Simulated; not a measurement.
# Vibrational modes of Sn

Sn (space group I4₁/amd, No. 141); a = 5.861 Å and c = 3.167 Å. The arrows show how the atoms move in one of the vibrations at the zone centre; half a period later all arrows turn round. Modes computed with PBE+D3(BJ) by linear response, at the computed lattice constants.

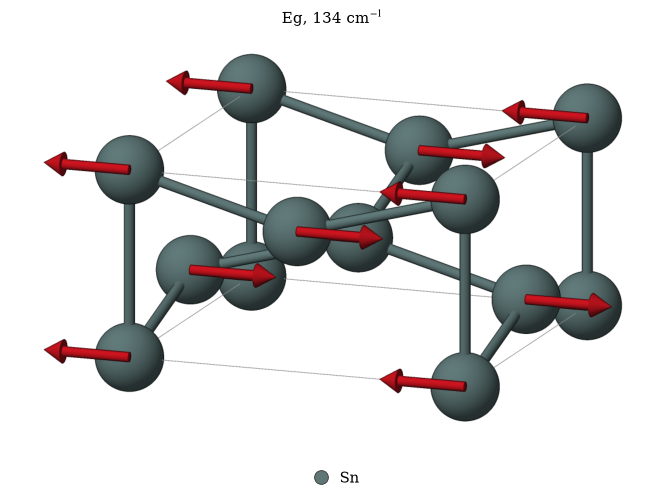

The Eg mode at 134 cm⁻¹ is twofold, so the motion can also point elsewhere.

Away from the zone centre this structure has imaginary frequencies with PBE+D3(BJ), so it isn't stable at this level.

The run (DFPT phonons, PBE+D3(BJ), Sn, 2 atoms, k-mesh 20×20×20, cutoff 420 eV) took 86 s on 4 threads of Arm Neoverse V1, shared host.
